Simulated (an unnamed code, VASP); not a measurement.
## BAs in two plane-wave programs

One calculation is typed for both programs; each brings its own data sets and cutoff. How far apart do they land?

Program: the unnamed code. Level of theory: plane waves, with VASP 6.6.1 beside it; zone-centre phonons at r2SCAN. Results are calculated unless marked as measured.

## 1. Set-up

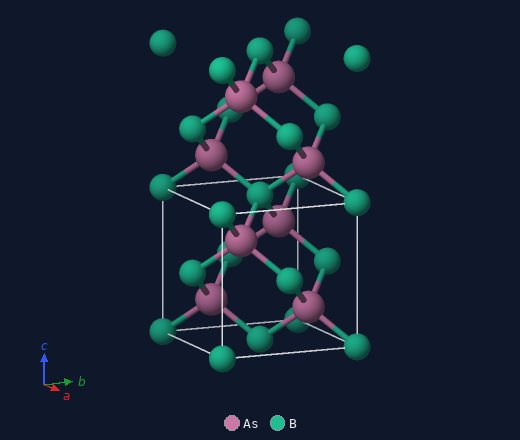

Start, viewed slightly off an axis; arsenic pink, boron teal. 1×1×2 cells are drawn. This picture shows the conventional cell, with its axes. Bonds to atoms that aren't drawn are left out. Some periodic images of atoms are drawn too.

Structure file:

```cif
data_structure
_symmetry_space_group_name_H-M 'P 1'
_symmetry_Int_Tables_number 1
_cell_length_a 3.3846
_cell_length_b 3.3846
_cell_length_c 3.3846
_cell_angle_alpha 60.000
_cell_angle_beta 60.000
_cell_angle_gamma 60.000
_cell_volume 27.42
loop_
_atom_site_label
_atom_site_type_symbol
_atom_site_fract_x
_atom_site_fract_y
_atom_site_fract_z
_atom_site_occupancy
As1 As 0.75000 0.75000 0.75000 1
B2 B 0.00000 0.00000 0.00000 1
```

## 2. VASP: zone-centre phonons, r2SCAN

Second derivatives magnify differences that forces hide, and they need a tight electronic threshold.

Lines of VASP's logs that name or quote its potential files are left out.

File INCAR:

```
SYSTEM = BAs
PREC = Accurate
ENCUT = 450
EDIFF = 1E-08
NELM = 100
ISMEAR = 0
SIGMA = 0.03
LREAL = .FALSE.
ALGO = Normal
METAGGA = R2SCAN
LASPH = .TRUE.
NBANDS = 10
LORBIT = 11
LWAVE = .FALSE.
LCHARG = .FALSE.
KPAR = 2
IBRION = 6
NFREE = 2
POTIM = 0.015
NSW = 1
ISIF = 2
```

File POSCAR:

```
BAs
1.0
    0.0000000000      2.3932844290      2.3932844290
    2.3932844290      0.0000000000      2.3932844290
    2.3932844290      2.3932844290      0.0000000000
As B
1 1
Direct
    0.7500000000      0.7500000000      0.7500000000
    0.0000000000      0.0000000000      0.0000000000
```

File KPOINTS:

```
Automatic mesh
0
Gamma
8 8 8
0 0 0
```

Potentials, in the order of the species: As and B (PBE family, release 64).

On the command line:

```sh
$ mpirun -np 2 vasp_std
```

Numbers of over 12 decimals in the logs are rounded to 6 here.

What it wrote:

```text
[banner, memory and clock lines left out]
running    2 mpi-ranks, on    1 nodes
 distrk:  each k-point on    1 cores,    2 groups
 distr:  one band on    1 cores,    1 groups

 POSCAR found type information on POSCAR AsB
 POSCAR found :  2 types and       2 ions
|                                                                             |
|               ----> ADVICE to this user running VASP <----                  |
|                                                                             |
|     You enforced a specific xc type in the INCAR file but a different       |
|     [... a line on the potential file left out ...]
|     I HOPE YOU KNOW WHAT YOU ARE DOING!                                     |
|                                                                             |

 LDA part: xc-table for (None), standard interpolation
 POSCAR, INCAR and KPOINTS ok, starting setup
 FFT: planning ... GRIDC
 FFT: planning ... GRID_SOFT
 FFT: planning ... GRID
 WAVECAR not read
 entering main loop
       N       E                     dE             d eps       ncg     rms          rms(c)
DAV:   1     0.192804431320E+00    0.19280E+00   -0.36508E+03   580   0.649E+02
DAV:   2    -0.231914351671E+02   -0.23384E+02   -0.22153E+02   828   0.106E+02
DAV:   3    -0.238409000138E+02   -0.64946E+00   -0.64795E+00   686   0.169E+01
DAV:   4    -0.238425812658E+02   -0.16813E-02   -0.16812E-02   700   0.987E-01
DAV:   5    -0.238425837880E+02   -0.25222E-05   -0.25222E-05   708   0.391E-02    0.494E+00
DAV:   6    -0.222863561769E+02    0.15562E+01   -0.95741E-01   622   0.538E+00    0.279E+00
DAV:   7    -0.222546251793E+02    0.31731E-01   -0.18671E-01   710   0.238E+00    0.960E-01
DAV:   8    -0.222523713783E+02    0.22538E-02   -0.15818E-02   656   0.983E-01    0.914E-02
DAV:   9    -0.222525643203E+02   -0.19294E-03   -0.36031E-04   674   0.148E-01    0.459E-02
DAV:  10    -0.222526223972E+02   -0.58077E-04   -0.34847E-05   652   0.564E-02    0.159E-02
DAV:  11    -0.222526238410E+02   -0.14438E-05   -0.57918E-06   680   0.221E-02    0.641E-03
DAV:  12    -0.222526244117E+02   -0.57078E-06   -0.14654E-07   656   0.294E-03    0.667E-04
DAV:  13    -0.222526245603E+02   -0.14852E-06   -0.13900E-08   566   0.850E-04    0.791E-04
DAV:  14    -0.222526245414E+02    0.18817E-07   -0.73521E-10   380   0.250E-04    0.243E-05
DAV:  15    -0.222526245376E+02    0.38258E-08   -0.46725E-11   362   0.560E-05
   1 F= -.22252625E+02 E0= -.22252625E+02  d E =-.151275E-18
[...]
2 F= -.22250712E+02 E0= -.22250712E+02  d E =-.135686E-19
[...]
3 F= -.22250712E+02 E0= -.22250712E+02  d E =-.135710E-19
[...]
4 F= -.22250713E+02 E0= -.22250713E+02  d E =-.133799E-19
 Finite differences progress:
  Degree of freedom:   2/  2
  Displacement:        1/  2
  Total:               3/  4
 bond charge predicted
       N       E                     dE             d eps       ncg     rms          rms(c)
DAV:   1    -0.222502209728E+02    0.49181E-03   -0.48226E-01  1918   0.468E+00    0.139E-01
DAV:   2    -0.222507543162E+02   -0.53334E-03   -0.43648E-03  2322   0.479E-01    0.760E-02
DAV:   3    -0.222507014867E+02    0.52830E-04   -0.44485E-04  2158   0.135E-01    0.127E-02
DAV:   4    -0.222507099521E+02   -0.84654E-05   -0.27641E-05  2214   0.410E-02    0.716E-03
DAV:   5    -0.222507129328E+02   -0.29807E-05   -0.27942E-06  2090   0.160E-02    0.711E-04
DAV:   6    -0.222507128480E+02    0.84728E-07   -0.37356E-08  2536   0.137E-03    0.421E-04
DAV:   7    -0.222507128136E+02    0.34404E-07   -0.55211E-09  1332   0.579E-04    0.110E-04
DAV:   8    -0.222507128037E+02    0.99100E-08   -0.45454E-10  1212   0.177E-04
   5 F= -.22250713E+02 E0= -.22250713E+02  d E =-.134641E-19
 Finite differences progress:
  Degree of freedom:   2/  2
  Displacement:        2/  2
  Total:               4/  4
```

Parts of OUTCAR (step 2):

```text
ion  position               nearest neighbor table
   1  0.750  0.750  0.750-   2 2.07   2 2.07   2 2.07   2 2.07
   2  0.000  0.000  0.000-   1 2.07   1 2.07   1 2.07   1 2.07

  LATTYP: Found a face centered cubic cell.
 ALAT       =     4.7865688580

 Subroutine GETGRP returns: Found 24 space group operations
 (whereof 24 operations were pure point group operations)

The static configuration has the point symmetry T_d .

 Found     29 irreducible k-points:

   k-points           NKPTS =     29   k-points in BZ     NKDIM =     29   number of bands    NBANDS=     10

   dimension x,y,z NGX =    24 NGY =   24 NGZ =   24
   dimension x,y,z NGXF=    48 NGYF=   48 NGZF=   48

   ENCUT  =  450.0 eV  33.07 Ry    5.75 a.u.   5.85  5.85  5.85*2*pi/ulx,y,z

   NELECT =       8.0000    total number of electrons

 k-points in reciprocal lattice and weights: Automatic mesh
   0.00000000  0.00000000  0.00000000       0.002
   0.12500000  0.00000000  0.00000000       0.016
   0.25000000  0.00000000  0.00000000       0.016
   0.37500000  0.00000000  0.00000000       0.016
   0.50000000  0.00000000  0.00000000       0.008
   0.12500000  0.12500000  0.00000000       0.012
   0.25000000  0.12500000  0.00000000       0.047
   0.37500000  0.12500000  0.00000000       0.047
   0.50000000  0.12500000  0.00000000       0.047
[...]
-0.37500000  0.50000000  0.12500000       0.023
  -0.25000000  0.50000000  0.25000000       0.012

 average (electrostatic) potential at core
       1 -53.3793       2 -28.2321

 E-fermi :   6.2483

 k-point     1 :       0.0000    0.0000    0.0000
  band No.  band energies     occupation
      1     -10.1443      2.00000
      2       5.8458      2.00000
      3       5.9589      2.00000
      4       6.0697      2.00000
      5       9.3105      0.00000
      6       9.3946      0.00000
      7       9.4818      0.00000
      8      11.0299      0.00000
      9      16.3031      0.00000
    ...

 k-point     2 :       0.1250    0.0000    0.0000
  band No.  band energies     occupation
      1      -9.8764      2.00000
      2       3.8501      2.00000
      3       5.4561      2.00000
      4       5.5847      2.00000
      5       9.6231      0.00000
      6       9.9395      0.00000
      7      10.0542      0.00000
      8      12.3438      0.00000
      9      17.2579      0.00000
    ...

 k-point     3 :       0.2500    0.0000    0.0000
  band No.  band energies     occupation
      1      -9.0961      2.00000
      2       0.7525      2.00000
      3       4.6983      2.00000
      4       4.8159      2.00000
      5       9.3016      0.00000
      6      10.7959      0.00000
      7      10.9375      0.00000
      8      14.4522      0.00000
      9      17.6721      0.00000
    ...

  Total        0.0026750      0.0059983      0.0059983      0.0000000      0.1000537      0.0000000
  in kB        0.1563253      0.3505314      0.3505314      0.0000000      5.8469700      0.0000000
  external PRESSURE =       0.2857960 kB  Pullay stress =       0.0000000 kB

  energy-cutoff  :      450.00
  volume of cell :       27.42
      direct lattice vectors                 reciprocal lattice vectors
     0.000000000  2.393284429  2.393284429    -0.208917918  0.208917918  0.208917918
     2.393284429  0.000000000  2.393284429     0.208917918 -0.208917918  0.208917918
     2.393284429  2.393284429  0.000000000     0.208917918  0.208917918 -0.208917918

 POSITION                                       TOTAL-FORCE (eV/Angst)
 -----------------------------------------------------------------------------------
      3.58993      3.58993      3.58993        -0.255016      0.000000      0.000000
     -0.01500      0.00000      0.00000         0.255016      0.000000      0.000000
 -----------------------------------------------------------------------------------
    total drift:                               -0.000207     -0.000001     -0.000001

  FREE ENERGIE OF THE ION-ELECTRON SYSTEM (eV)
  ---------------------------------------------------
  free  energy   TOTEN  =       -22.2507128037 eV

  energy  without entropy=      -22.2507128037  energy(sigma->0) =      -22.25071280

 Eigenvectors and eigenvalues of the dynamical matrix
 ----------------------------------------------------

   1 f  =   20.971903 THz   131.770355 2PiTHz  699.547395 cm-1    86.732784 meV
             X         Y         Z           dx          dy          dz
      3.589927  3.589927  3.589927     0.000000    0.355131   -0.000000
      0.000000  0.000000  0.000000     0.000000   -0.934817   -0.000000

   2 f  =   20.971903 THz   131.770355 2PiTHz  699.547395 cm-1    86.732784 meV
             X         Y         Z           dx          dy          dz
      3.589927  3.589927  3.589927     0.000000    0.000000   -0.355131
      0.000000  0.000000  0.000000     0.000000    0.000000    0.934817

   3 f  =   20.971903 THz   131.770355 2PiTHz  699.547395 cm-1    86.732784 meV
             X         Y         Z           dx          dy          dz
      3.589927  3.589927  3.589927     0.355131    0.000000   -0.000000
      0.000000  0.000000  0.000000    -0.934817    0.000000   -0.000000

   4 f/i=    0.000540 THz     0.003390 2PiTHz    0.017999 cm-1     0.002232 meV
             X         Y         Z           dx          dy          dz
      3.589927  3.589927  3.589927     0.079919    0.144879    0.920057
      0.000000  0.000000  0.000000     0.030361    0.055038    0.349524

   5 f/i=    0.000540 THz     0.003390 2PiTHz    0.017999 cm-1     0.002232 meV
             X         Y         Z           dx          dy          dz
      3.589927  3.589927  3.589927    -0.514917    0.776359   -0.077524
      0.000000  0.000000  0.000000    -0.195614    0.294934   -0.029451

   6 f/i=    0.000540 THz     0.003390 2PiTHz    0.017999 cm-1     0.002232 meV
             X         Y         Z           dx          dy          dz
      3.589927  3.589927  3.589927    -0.776116   -0.500159    0.146174
      0.000000  0.000000  0.000000    -0.294841   -0.190007    0.055531

 ELASTIC MODULI CONTR FROM IONIC RELAXATION (kBar)
 Direction    XX          YY          ZZ          XY          YZ          ZX
 --------------------------------------------------------------------------------
 XX          -0.0000     -0.0000     -0.0000      0.0000     -0.0000      0.0000
 YY          -0.0000     -0.0000     -0.0000      0.0000      0.0000      0.0000
 ZZ          -0.0000     -0.0000     -0.0000      0.0000      0.0000      0.0000
 XY           0.0000      0.0000      0.0000   -152.9583      0.0000      0.0000
 YZ          -0.0000      0.0000      0.0000      0.0000   -152.9583      0.0000
 ZX           0.0000      0.0000      0.0000      0.0000      0.0000   -152.9583
 --------------------------------------------------------------------------------

 total charge
# of ion       s       p       d       tot
------------------------------------------
    1        1.172   1.692   0.091   2.955
    2        0.668   1.158   0.000   1.827
--------------------------------------------------
tot          1.840   2.851   0.091   4.782

[... 3 further parts left out ...]
```

CONTCAR:

```
BAs
   1.00000000000000
     0.0000000000000000    2.3932844289999999    2.3932844289999999
     2.3932844289999999    0.0000000000000000    2.3932844289999999
     2.3932844289999999    2.3932844289999999    0.0000000000000000
  As              B
     1     1
Direct
     0.7500000000000000    0.7500000000000000    0.7500000000000000
     0.0031337687694453   -0.0031337687694453   -0.0031337687694453
```

## 3. The unnamed code: zone-centre phonons, r2SCAN

The unnamed code runs on its default PAW (the set named soft_2) files.

The same cell, functional, mesh and smearing now go to the unnamed code, which takes its cutoff from its data sets.

File input.yaml:

```yaml
crystal:
  lattice:
    - [0.0, 2.393284429, 2.393284429]
    - [2.393284429, 0.0, 2.393284429]
    - [2.393284429, 2.393284429, 0.0]
  atoms:
    - { symbol: As, position: [0.75, 0.75, 0.75] }
    - { symbol: B, position: [0.0, 0.0, 0.0] }
hamiltonian:
  xc: r2scan
  pseudopotentials: { kind: paw }
kpoints:
  mp_grid: { grid: [8, 8, 8] }
scf:
  occupations: { method: gaussian, width: 0.03 }
phonons:
  method: dfpt
  qpoints: [[0, 0, 0]]
```

On the command line:

```sh
$ dft run input.yaml --threads 4 --pin off --max-ram 9216MiB --backend cpu --events-out ev --progress --plain --runs-dir out
```

What it wrote:

```text
Engine: dft, aarch64-unknown-linux-gnu
Pseudopotentials: kind: paw
Pseudopotential: As, paw, valence charge 15, recommended cutoff 500 eV (meta_gga), As.paw
Pseudopotential: B, paw, valence charge 3, recommended cutoff 500 eV (meta_gga), B.paw
Functional definition: r2SCAN
  parameter k0 = 0.174
  parameter k1 = 0.065
  parameter a1 = 4.9479
  exchange = r2scan_x(k0 = k0, k1 = k1, a1 = a1)
  correlation = r2scan_c
Crystal: 2 atoms, lattice volume = 27.417 Å³
Basis set: ecut = 500 eV, 725 PW (Γ), exchange–correlation on 125×125×125 points (125 copies of the dense FFT grid, shifted against one another)
Bands: 13, of which v1, the nominal top of the filled ones, is band 9 counted from 1 (8 counted from 0)
Symmetry: 24 space group operations
k-points: 95 of 512 (irreducible under 4 space group operations, time reversal used)
Non-local potential: As, projectors of the file, l = 0: 2, l = 1: 2, l = 2: 3, l = 3: 1
Non-local potential: B, projectors of the file, l = 0: 2, l = 1: 2, l = 2: 1
PAW form: soft (Blöchl's): semilocal exchange-correlation on the pseudo side does not see the compensation charge
PAW frozen core: As, regenerated for the run's functional (the file was generated under x = pbe(κ = 0.804, μ = 0.219515), c = pbe(β = 0.066725))
PAW frozen core: B, regenerated for the run's functional (the file was generated under x = pbe(κ = 0.804, μ = 0.219515), c = pbe(β = 0.066725))
PAW one-centre angular grid: As, 590 points (default); XC on 160 Gauss nodes
PAW one-centre angular grid: B, 302 points (default); XC on 160 Gauss nodes
Initial density: superposition of atomic densities (neutral atoms: chi_scale 0, normalization atom), corrected by the library's trained network
Initial wavefunctions: pseudopotential atomic-orbital guess
Functional: x = r2scan, c = r2scan; τ floored in thin density (d = 2e-4 eV/Å³)
SCF iter   1: F=—  HF=-5021.315326 eV  |F-HF|=—  |Δ(HF+E_count)|=         —  Δρ=5.88e-3  dr2=1.05e-2  dr2_τ=9.39e-2  ethr=1.77e-3  ⟨swp⟩=5.8  Hψ=7148  notcnv=0
preconditioner: auto → none  [insulator: Δε(μ)=1.357 eV  Ē_g=13.146 eV  σ=0.030 eV  W_gap=1.00  n_scr=8 (ndim 8)  ℏωp=20.1 eV  f_vac=0.001  D(μ)=0.00/eV (n_scr^D=0)  ε∞_Penn≈3.3]
SCF iter   2: F=—  HF=-5021.339418 eV  |F-HF|=—  |Δ(HF+E_count)|=   2.41e-2  Δρ=2.43e-3  dr2=8.71e-4  dr2_τ=1.14e-4  ethr=5.86e-5  ⟨swp⟩=2.4  Hψ=3267  notcnv=0
SCF iter   3: F=—  HF=-5021.339492 eV  |F-HF|=—  |Δ(HF+E_count)|=   7.47e-5  Δρ=1.32e-3  dr2=2.13e-4  dr2_τ=3.16e-6  ethr=4.84e-6  ⟨swp⟩=2.0  Hψ=2086  notcnv=0
SCF iter   4: F=—  HF=-5021.339555 eV  |F-HF|=—  |Δ(HF+E_count)|=   6.26e-5  Δρ=1.29e-4  dr2=2.24e-6  dr2_τ=1.12e-7  ethr=1.18e-6  ⟨swp⟩=1.0  Hψ=1235  notcnv=0
SCF iter   5: F=—  HF=-5021.339555 eV  |F-HF|=—  |Δ(HF+E_count)|=   7.88e-8  Δρ=2.04e-5  dr2=5.40e-8  dr2_τ=2.64e-9  ethr=1.25e-8  ⟨swp⟩=2.0  Hψ=1504  notcnv=0
SCF iter   6: F=—  HF=-5021.339555 eV  |F-HF|=—  |Δ(HF+E_count)|=  9.91e-10  Δρ=7.43e-6  dr2=9.73e-9  dr2_τ=2.94e-10  ethr=3.00e-10  ⟨swp⟩=2.0  Hψ=2090  notcnv=0
SCF iter   7: F=—  HF=-5021.339555 eV  |F-HF|=—  |Δ(HF+E_count)|=   4.21e-9  Δρ=1.41e-6  dr2=5.16e-10  dr2_τ=1.38e-11  ethr=5.41e-11  ⟨swp⟩=2.0  Hψ=1583  notcnv=0
SCF iter   8: F=—  HF=-5021.339555 eV  |F-HF|=—  |Δ(HF+E_count)|=  1.34e-10  Δρ=2.09e-7  dr2=1.24e-11  dr2_τ=5.46e-13  ethr=2.87e-12  ⟨swp⟩=2.0  Hψ=1482  notcnv=0
SCF iter   9: F=-5021.339555 eV  HF=-5021.339555 eV  |F-HF|=0.00e0  |Δ(HF+E_count)|=  1.82e-12  Δρ=1.36e-8  dr2=3.21e-14  dr2_τ=1.02e-15  ethr=1.00e-12  ⟨swp⟩=5.1  Hψ=4633  notcnv=0
SCF 1 converged in 9 iterations: F = -5021.339555 eV  dr2 = 3.21e-14
  greatest PAW one-centre occupation: 0.999 electrons in one spin orbital (limit 2), on the As atom at site 0 (counted from 0), in its partial waves of l = 2
DFPT response loops at Γ: preconditioner auto → none (the input reference at scf.mixing.eps_inf says where Resta's filter doesn't serve); β = 0.50; Broyden in place of MSR1
SCF converged after 9 iterations
Free energy (F): -5021.339555 eV
Harris-Foulkes:  -5021.339555 eV  (|F-HF|=0.00e0)
Internal energy: -5021.339555 eV  (E = F + TS)
E sigma→0 (E₀):  -5021.339555 eV
Fermi energy:    11.635702 eV
--- Per-component energies (eV) ---
  E_band       = -224.076593
  E_kinetic    = 151.347332
  E_local      = -1699.619442  (includes V_loc(G=0)·N_el)
  E_nonlocal   = -657.635693
  E_hartree    = 943.103510
  E_xc         = -105.576798
  E_vxc        = -125.510951  (∫ρ·V_xc dr)
  E_paw        = -1929.157616  (= ΣΔE_a)
  E_vpaw       = 214.889207  (= ΣTr[D̂ρ^β])
  E_aug_tail   = -0.000007  (compensation charges beyond the density's cutoff)
  E_vtau       = 6.245945  (kinetic-family band-sum trace: ∫τ·v_τ [+ j·A + Jᵃ·Aᵃ] dr)
  E_ewald      = -1722.324990
  E_core_change = -1.475850  (= ΣΔE_core)
  E_smearing   = -0.000000  (= −TS)
  E_closure    = 0.000000  (closes the sum)
  Σ components = -5021.339555   (vs F -5021.339555, Δ=0.00e0)
--- Band table (eV; the first three rows and the last of 95) ---
  k-point 0: bands = [... 5 lower, -5.1654, 10.9422, 10.9422, 10.9422, 14.3769, 14.3769, 14.3769, 15.9816]
  k-point 1: bands = [... 5 lower, -4.8975, 8.8766, 10.4773, 10.4773, 14.5810, 14.9911, 14.9911, 17.3063]
  k-point 2: bands = [... 5 lower, -4.1174, 5.7668, 9.7248, 9.7248, 14.2614, 15.8460, 15.8460, 19.4326]
  k-point 94: bands = [... 5 lower, -0.5715, 2.3656, 5.2431, 5.5426, 16.6420, 17.3719, 18.1259, 18.3159]
--- Phonons (Γ-DFPT): 2 representative perturbations + reference, on 95 of 512 k-points (Σ response iterations 11) ---
  k mesh reduced under 4 symmetry operations, with k and −k counted as one. Each operation leaves every solved perturbation unchanged. A smaller set is not considered because the functional reads the kinetic-energy density
  ASR residual: 2.145e-4 → 0.000e0 eV/Å²; symmetrization residual: 2.180e-6 eV/Å²
  ASR residual per site (eV/Å²): 6.74e-5 2.15e-4
  Γ frequencies (cm⁻¹): 0.00 0.00 0.00 696.21 696.21 696.21
  non-analytic LO–TO correction: not included (Born effective charges unavailable; polar crystals: no LO–TO splitting at Γ)
--- Phonons (arbitrary-q DFPT): 1 explicit q-point ---
  q = [0, 0, 0] (of the zone-centre solve; hermiticity 2.59e-7, symmetrization 2.15e-13): -0.00 -0.00 0.00 696.21 696.21 696.21
  sum rule: each row above includes the acoustic sum rule's correction from the zone centre's row sums; it moved no ω² by more than (2.32 cm⁻¹)²
```

It took 19 s on 4 threads of Arm Neoverse N1, shared host; peak memory 0.79 GiB; 72 s of CPU time.

The column dr2 measures how far the density is from self-consistency, as an energy; F and HF (Harris–Foulkes) agree once it is small.

## 4. Differences

Known differences besides the PAW data sets themselves: VASP keeps PBE cores, the unnamed code makes them for the functional; the data sets hold 18 valence electrons in the unnamed code (default PAW (the set named soft_2) files) and 8 in VASP; the cutoff is 500 eV in the unnamed code and 450 eV in VASP; VASP uses finite displacements, the unnamed code perturbation theory. Total energies have different zeros and are not compared.

Both answers:

```csv
quantity,unnamed code,VASP,difference
mode 4 to 6 (cm⁻¹),696.2,699.5,-0.48 %
```

## 5. Summary of results

| Quantity | Value |
| --- | --- |
| difference in mode 4 to 6 (zone-centre phonons, r2SCAN) | -0.48 % |

What this shows: The difference in mode 4 to 6 is -0.48 % (zone-centre phonons, r2SCAN), within the 3 % picked in this series as the mark of a large difference. Differences of this kind measure data sets and numerical settings, not the functional's error against experiment.

[Lines on the potential files, build, host, timing and source positions are cut from VASP's logs without a mark.]

[Logs are printed without paths, hosts, clocks, repeated set-up lines and the standing remarks that a program may print on its own settings, such as how far it seeks lower states.]

[Hosts, paths, dates, database ids (printed as entryN), source tags and the programs' standing remarks are cut or masked in the printed files.]
